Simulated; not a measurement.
# SrO: normal modes

This session takes SrO and sets out to relax the cell and get the zone-centre phonons.

Program: an electronic-structure code. Level of theory: DFT PBEsol, scalar-relativistic, plane waves, PAW. These are calculated values, not measurements.

1 further run of the same task is left out (it didn't finish).

**1. The system as given**

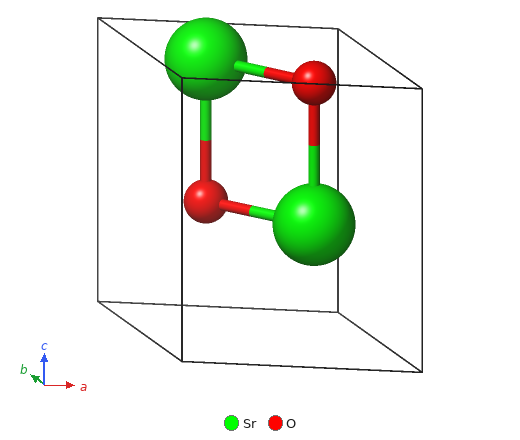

Start, viewed slightly off an axis; strontium green, oxygen red.

Coordinates:

```
Sr O
1.0
     4.27547    0.00000    0.00000
    -2.13773    3.70266    0.00000
     0.00000    0.00000    5.15559
Sr O
2 2
Direct
  0.33333 0.66667 0.93813
  0.66667 0.33333 0.43813
  0.33333 0.66667 0.43687
  0.66667 0.33333 0.93687
```

Source of the structure: the Materials Project (structure only).

**2. Quick check of gap, pressure and forces**

File input.yaml:

```yaml
crystal:
  lattice:
    - [4.2754662656, 0.0, 0.0]
    - [-2.1377331328, 3.702662399, 0.0]
    - [0.0, 0.0, 5.15559499]
  atoms:
    - { symbol: Sr, position: [0.33333333, 0.66666667, 0.9381277] }
    - { symbol: Sr, position: [0.66666667, 0.33333333, 0.4381277] }
    - { symbol: O, position: [0.33333333, 0.66666667, 0.4368723] }
    - { symbol: O, position: [0.66666667, 0.33333333, 0.9368723] }
basis:
  ecutwfc: 420
kpoints:
  mp_grid: { grid: [6, 6, 4] }
hamiltonian:
  xc: pbesol
scf:
  occupations: { method: gaussian, width: 0.1 }
output:
  forces: true
  stress: true
  eigenvalues: true
```

The run is started by

```bash
$ dft run input.yaml --threads 2 --pin off --max-ram 5120MiB --backend cpu --events-out ev --progress --plain --runs-dir out
```

The log of the run, cut to the lines that bear on the results:

```text
Warning: RAYON_NUM_THREADS=2 ignored (pool sized by the plan → 2); use --threads N
[...]
Pseudopotentials: kind: paw
Pseudopotential: Sr, paw, valence charge 10, recommended cutoff 420 eV (normal), Sr.paw
Pseudopotential: O, paw, valence charge 6, recommended cutoff 420 eV (normal), O.paw
Functional definition: PBEsol
[...]
Crystal: 4 atoms, lattice volume = 81.616 Å³
Basis set: ecut = 420 eV, 1607 PW (Γ), exchange–correlation on 60×60×72 points (8 copies of the dense FFT grid, shifted against one another)
Bands: 20, of which v1, the nominal top of the filled ones, is band 16 counted from 1 (15 counted from 0)
Symmetry: 12 space group operations
Space group: P63mc (ITA 186), of the structure as read, at distance tolerance 4.3e-5 Å
[...]
E sigma→0 (E₀):  -8111.920780 eV
Fermi energy:    7.081201 eV
[...]
--- Forces (eV/Å), atoms counted from 1 ---
  atom   1  Sr     0.00000000    -0.00000000    -0.01146875
  atom   2  Sr     0.00000000     0.00000000    -0.01146875
  atom   3  O      0.00000000    -0.00000000     0.01147024
  atom   4  O      0.00000000     0.00000000     0.01147024
[...]
--- Stress (GPa, compression-positive) ---
       -1.922472       0.000000       0.000000
        0.000000      -1.922472       0.000000
        0.000000       0.000000      -2.088860
  P = ⅓ Tr σ = -1.9779 GPa (-19.779 kbar)
--- Band table (eV; the first three rows and the last of 21) ---
  k-point 0: bands = ["-26.3954", "-26.2262", "-9.0931", "-9.0915", "-8.9669", "-8.5623", "-8.5623", "-8.2593", "-8.2593", "-8.0666", "4.7799", "4.7799", "4.9486", "4.9486", "5.5026", "5.8192", "8.3432", "11.9068", "11.9068", "12.9133"]
[...]
```

Wall time 1.8 s (2 threads of Arm Neoverse V1, shared host); peak memory 0.33 GiB.

The probe gives pressure -2.0 GPa, largest force 0.01 eV/Å, gap on this mesh 2.52 eV. By this gap the next run takes a mesh of 6×6×6 and a smearing of 0.02 eV.

(Continued in part 2 of 3.)
